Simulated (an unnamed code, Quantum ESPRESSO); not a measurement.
# GaN (Fm-3m): what a setting does to the phonons, part 4 of 4

Aim: how the phonons of GaN (Fm-3m) move with one setting.

Quantum ESPRESSO 7.5; DFT LDA, scalar-relativistic, plane waves, GBRV ultrasoft pseudopotentials.

So far. Step 28 (Zone-centre response, cutoff 45 Ry): The highest optical mode lies at 261.4 cm⁻¹, +0.8 from the run before. The relaxed cell has a = 4.184 Å (conventional setting).

### Step 30. Linear response at Γ, cutoff 56 Ry

It starts from a fresh copy of the ground state of step 29.

File ph.in:

```
phonons
 &inputph
    prefix='x',
    outdir='./tmp',
    fildyn='s.dyn',
    tr2_ph=1.0d-18,
    alpha_mix(1)=0.4,
    nmix_ph=8,
 /
0.000000000 0.000000000 0.000000000
```

Command:

```console
$ OMP_NUM_THREADS=1 mpirun -n 4 ph.x -nk 4 -in ph.in > ph.out
```

Log:

```text
[banners, grids, parts of the stress and lines that vanish by symmetry left out]
[banner, memory and clock lines left out]
Program PHONON v.7.5

[...]
Exchange-correlation= PZ
                           (   1   1   0   0   0   0   0)
[...]
kinetic-energy cut-off    =      56.0000  Ry
     charge density cut-off    =     336.0000  Ry
     convergence threshold     =      1.0E-18
[...]
Exchange-correlation= PZ
                           (   1   1   0   0   0   0   0)
[...]
q = (   0.0000000   0.0000000   0.0000000 )
     49 Sym.Ops. (with q -> -q+G )
     G cutoff =  265.9668  (  12891 G-vectors)     FFT grid: ( 36, 36, 36)
     G cutoff =  177.3112  (   6879 G-vectors)  smooth grid: ( 27, 27, 27)
     number of k points=    72  Gaussian smearing, width (Ry)=  0.0020
[...]
Mode symmetry, O_h (m-3m)  point group:
[...]
Representation #   1 modes #   1   2   3
[...]
End of self-consistent calculation
     Convergence has been achieved
     Representation #   2 modes #   4   5   6
[...]
End of self-consistent calculation
     Convergence has been achieved
[...]
q = (    0.000000000   0.000000000   0.000000000 )
[...]
freq (    1) =      -0.267236 [THz] =      -8.914036 [cm-1]
     freq (    2) =      -0.267236 [THz] =      -8.914036 [cm-1]
     freq (    3) =      -0.267236 [THz] =      -8.914036 [cm-1]
     freq (    4) =       7.831780 [THz] =     261.240062 [cm-1]
     freq (    5) =       7.831780 [THz] =     261.240062 [cm-1]
     freq (    6) =       7.831780 [THz] =     261.240062 [cm-1]
[...]
Mode symmetry, O_h (m-3m)  point group:
     freq (   1-   3) =         -8.9  [cm-1]   --> T_1u G_15  G_4- I
     freq (   4-   6) =        261.2  [cm-1]   --> T_1u G_15  G_4- I
```

The highest optical mode lies at 261.2 cm⁻¹, -0.1 from the run before.

### Step 31. The series together: ecutwfc

No sum rule. Series, by row:

```tsv
ecutwfc (Ry)	mode 1 (cm⁻¹)	mode 2 (cm⁻¹)	mode 3 (cm⁻¹)	mode 4 (cm⁻¹)	mode 5 (cm⁻¹)	mode 6 (cm⁻¹)	pressure (GPa)
16	-3.42	-3.42	-3.42	451.5	451.5	451.5	-1658
22	8.46	8.46	8.46	212.9	212.9	212.9	-250.4
29	-3.28	-3.28	-3.28	262.6	262.6	262.6	-18.98
36	-11.38	-11.38	-11.38	260.6	260.6	260.6	-0.01
45	-10.07	-10.07	-10.07	261.4	261.4	261.4	-0.2
56	-8.91	-8.91	-8.91	261.2	261.2	261.2	0.63
```

Shifts of the modes along the series. The frequency less that of the tightest run, optical mode 1 by ecutwfc:

```tsv
ecutwfc (Ry)	frequency less that of the tightest run, optical mode 1 (cm⁻¹)
16.0	190
22.0	-48.4
29.0	1.35
36.0	-0.67
45.0	0.11
56.0	0
```

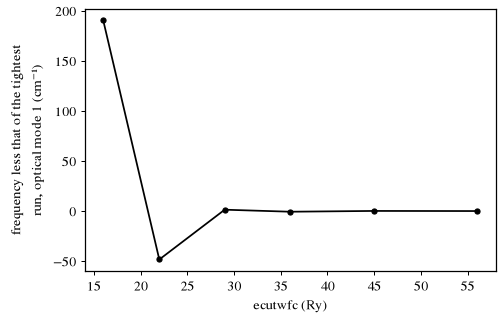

Frequency less that of the tightest run, optical mode 1, plotted against ecutwfc.

The loosest runs are far off; in its optical modes the run next to the reference lies 0.11 cm⁻¹ from it.

### Step 32. The same in the unnamed code

The same cell goes through another code, with its own cutoff. The potentials differ. Its k mesh is centred on Γ.

This step: DFT LDA, scalar-relativistic, plane waves, PseudoDojo norm-conserving pseudopotentials (unnamed code).

File input.yaml:

```yaml
crystal:
  lattice:
    - [-2.091751626, 0.0, 2.091751626]
    - [0.0, 2.091751626, 2.091751626]
    - [-2.091751626, 2.091751626, 0.0]
  atoms:
    - { symbol: Ga, position: [0.0, 0.0, 0.0] }
    - { symbol: "N", position: [0.5, 0.5, 0.5] }
kpoints:
  mp_grid: { grid: [12, 12, 12] }
hamiltonian:
  xc: lda
  pseudopotentials: { kind: nc, accuracy: standard }
scf:
  occupations: { method: fixed }
output:
  eigenvalues: true
phonons:
  method: dfpt
```

Command:

```console
$ dft run input.yaml --threads 4 --pin off --max-ram 8192MiB --backend cpu --events-out ev --progress --plain --runs-dir out
```

Log:

```text
Engine: dft, aarch64-unknown-linux-gnu
Pseudopotentials: kind: nc
Pseudopotential: Ga, nc, valence charge 13, recommended cutoff 1088.45545 eV (normal), Ga.nc.paw (PseudoDojo's, or run here from an input of PseudoDojo's; its table is named by hamiltonian.pseudopotentials.accuracy)
Pseudopotential: N, nc, valence charge 5, recommended cutoff 1142.878222 eV (normal), N.nc.paw (PseudoDojo's, or run here from an input of PseudoDojo's; its table is named by hamiltonian.pseudopotentials.accuracy)
Functional definition: SPW92
  exchange = slater_x
  correlation = pw_c
Crystal: 2 atoms, lattice volume = 18.305 Å³
Basis set: ecut = 1142.878222 eV, 1639 PW (Γ), exchange–correlation on 72×72×72 points (8 copies of the dense FFT grid, shifted against one another)
Bands: 13, of which v1, the nominal top of the filled ones, is band 9 counted from 1 (8 counted from 0)
Symmetry: 48 space group operations
k-points: 163 of 1728 (irreducible under 8 space group operations, time reversal used)
Non-local potential: Ga, projectors of the file, l = 0: 2, l = 1: 2, l = 2: 2
Non-local potential: N, projectors of the file, l = 0: 2, l = 1: 2
Initial density: superposition of atomic densities (chi_scale 0.1, normalization cell, long waves kept (reshape's long-wave potential 0.00 eV rms))
Initial wavefunctions: pseudopotential atomic-orbital guess
Functional: x = slater, c = lda
SCF iter   1: F=—  HF=-2360.815002 eV  |F-HF|=—  |Δ(HF+E_count)|=         —  Δρ=9.19e-2  dr2=1.50e0  ethr=3.10e-3  ⟨swp⟩=4.7  Hψ=10244  notcnv=0  defer=287
preconditioner: auto → none  [insulator: Δε(μ)=1.754 eV  Ē_g=19.552 eV  n_scr=8 (ndim 8)  ℏωp=36.8 eV  f_vac=0.000  ε∞_Penn≈4.5]
SCF iter   2: F=—  HF=-2360.451243 eV  |F-HF|=—  |Δ(HF+E_count)|=   3.64e-1  Δρ=4.89e-2  dr2=2.47e-1  ethr=3.10e-3  ⟨swp⟩=2.1  Hψ=4366  notcnv=0  defer=244
SCF iter   3: F=—  HF=-2360.383859 eV  |F-HF|=—  |Δ(HF+E_count)|=   6.74e-2  Δρ=1.59e-2  dr2=1.89e-2  ethr=1.37e-3  ⟨swp⟩=2.1  Hψ=3070  notcnv=0  defer=319
SCF iter   4: F=—  HF=-2360.380270 eV  |F-HF|=—  |Δ(HF+E_count)|=   3.59e-3  Δρ=2.30e-3  dr2=3.32e-4  ethr=1.05e-4  ⟨swp⟩=2.0  Hψ=2601  notcnv=0  defer=320
SCF iter   5: F=—  HF=-2360.380248 eV  |F-HF|=—  |Δ(HF+E_count)|=   2.17e-5  Δρ=2.43e-4  dr2=2.41e-6  ethr=1.84e-6  ⟨swp⟩=2.5  Hψ=3445  notcnv=0  defer=318
SCF iter   6: F=—  HF=-2360.380251 eV  |F-HF|=—  |Δ(HF+E_count)|=   3.12e-6  Δρ=6.73e-5  dr2=3.14e-7  ethr=1.34e-8  ⟨swp⟩=2.1  Hψ=3448  notcnv=0  defer=41
SCF iter   7: F=—  HF=-2360.380249 eV  |F-HF|=—  |Δ(HF+E_count)|=   2.40e-6  Δρ=9.91e-6  dr2=7.18e-9  ethr=1.75e-9  ⟨swp⟩=2.7  Hψ=3712  notcnv=0
SCF iter   8: F=-2360.380249 eV  HF=-2360.380249 eV  |F-HF|=4.00e-11  |Δ(HF+E_count)|=   2.34e-9  Δρ=9.40e-7  dr2=5.84e-11  ethr=1.00e-12  ⟨swp⟩=6.3  Hψ=14351  notcnv=0
SCF 1 converged in 8 iterations: F = -2360.380249 eV  dr2 = 5.84e-11
DFPT response loops at Γ: preconditioner auto → none (the input reference at scf.mixing.eps_inf says where Resta's filter doesn't serve); β = 0.50; Broyden in place of MSR1
SCF converged after 8 iterations
Free energy (F): -2360.380249 eV
Harris-Foulkes:  -2360.380249 eV  (|F-HF|=4.00e-11)
Internal energy: -2360.380249 eV  (E = F + TS)
E sigma→0 (E₀):  -2360.380249 eV
Fermi energy:    14.577190 eV
--- Per-component energies (eV) ---
  E_band       = 70.223107
  E_kinetic    = 1911.716925
  E_local      = -1248.644373  (includes V_loc(G=0)·N_el)
  E_nonlocal   = -1075.171886
  E_hartree    = 471.770508
  E_xc         = -645.475882
  E_vxc        = -461.218418  (∫ρ·V_xc dr)
  E_ewald      = -1774.575541
  E_smearing   = -0.000000  (= −TS)
  E_closure    = 0.000000  (closes the sum)
  Σ components = -2360.380249   (vs F -2360.380249, Δ=0.00e0)
--- Band table (eV; the first three rows and the last of 163) ---
  k-point 0: bands = [... 5 lower, 0.4506, 14.0194, 14.0194, 14.0194, 17.2283, 29.3705, 29.3705, 29.3705]
  k-point 1: bands = [... 5 lower, 0.4398, 13.1797, 14.0367, 14.0367, 17.9013, 27.3756, 28.8269, 28.8269]
  k-point 2: bands = [... 5 lower, 0.4356, 11.5417, 14.0890, 14.0890, 18.9880, 25.4505, 27.4091, 27.4091]
  k-point 162: bands = [... 5 lower, 3.7124, 7.1664, 11.3904, 11.3904, 15.1734, 22.3999, 26.6498, 29.2279]
--- Phonons (Γ-DFPT): 2 representative perturbations + reference, on 163 of 1728 k-points (Σ response iterations 6) ---
  k mesh reduced under 8 symmetry operations, with k and −k counted as one. Each operation leaves every solved perturbation unchanged. A smaller set is not used because it would not reduce the number of displacements times k-points to solve
  ASR residual: 8.112e-4 → 0.000e0 eV/Å²; symmetrization residual: 1.683e-6 eV/Å²
  ASR residual per site (eV/Å²): 8.11e-4 7.85e-4
  Γ frequencies (cm⁻¹): 0.00 0.00 0.00 245.07 245.07 245.07
  non-analytic LO–TO correction: not included (Born effective charges unavailable; polar crystals: no LO–TO splitting at Γ)
```

Wall time 12 s (4 threads); peak memory 0.63 GiB.

This step gave:

| Quantity | Value |
| --- | --- |
| gap on the k-mesh | 0.5963 eV |
| sum-rule residual before enforcement | 8.11e-4 eV/Å² |
| highest optical zone-centre mode (no LO-TO term) | 245.1 cm⁻¹ |
| lowest optical zone-centre mode | 245.1 cm⁻¹ |

### Step 33. The two compared: QE GBRV and the unnamed code, PseudoDojo

Worked out from the results:

| Property | Result |
| --- | --- |
| root-mean-square difference | 16.4 cm⁻¹ |
| largest difference | 16.4 cm⁻¹ |

Optical modes, paired by symmetry label. Frequencies side by side, by row:

```tsv
q (reciprocal lattice)	mode	QE GBRV (cm⁻¹)	unnamed code, PseudoDojo (cm⁻¹)
0 0 0	4	261.5	245.1
0 0 0	5	261.5	245.1
0 0 0	6	261.5	245.1
```

At the zone centre the largest difference (acoustic modes at Γ apart) is 6 % of the highest mode.

### Step 34. Summary of results

```json
{"space group after relaxation": "Fm-3m", "volume per atom": "9.15 Å³", "gap on the k-mesh": "0.573 eV", "highest optical zone-centre mode (no LO-TO term)": "261.5 cm⁻¹", "imaginary optical modes at the zone centre (no q mesh in this session)": "none", "shift between the two narrowest values of degauss": "0 cm⁻¹", "shift between the two tightest values of ecutwfc": "0.11 cm⁻¹", "largest difference from the unnamed code, PseudoDojo": "16.4 cm⁻¹"}
```

What this shows: The step to the tightest ecutwfc moves no mode (acoustic ones at Γ apart) by more than 0.15 cm⁻¹, and from ecutwfc 36 Ry on these modes hold within 1 cm⁻¹ of the tightest run. Over the series in ecutwfc the highest listed mode runs from 212.9 to 451.5 cm⁻¹. The narrowest two smearings differ by 0.0 cm⁻¹ on this fixed k mesh; smearing and mesh have to be converged together. Over the series in degauss the highest listed mode runs from 261.4 to 265.5 cm⁻¹. At the LDA level the optical modes of GaN (Fm-3m) at the zone centre lie at 262 cm⁻¹. A gap of 0.57 eV stands on the final mesh although smearing was kept, so ε∞, Born charges and the LO-TO term are missing. QE GBRV and the unnamed code, PseudoDojo differ by 16.4 cm⁻¹ in the root mean square and by 16.4 cm⁻¹ at most, 6.3 % of the highest mode compared (acoustic modes at Γ left out); the two use different potentials, and the cell was not relaxed for the second set. These are harmonic frequencies at zero temperature: anharmonic shifts and linewidths and thermal expansion are left out. The LDA runs differ in the fit of the correlation energy, Perdew-Zunger in some and Perdew-Wang in others. The structure comes from a database and need not be the phase that is stable at ambient conditions.

[Host names and launcher messages were left out of these logs when they were recorded.]

[Logs are printed without paths, hosts, clocks, repeated set-up lines and the standing remarks that a program may print on its own settings, such as how far it seeks lower states.]

[Hosts, paths, dates, database ids (printed as entryN), source tags and the programs' standing remarks are cut or masked in the printed files.]
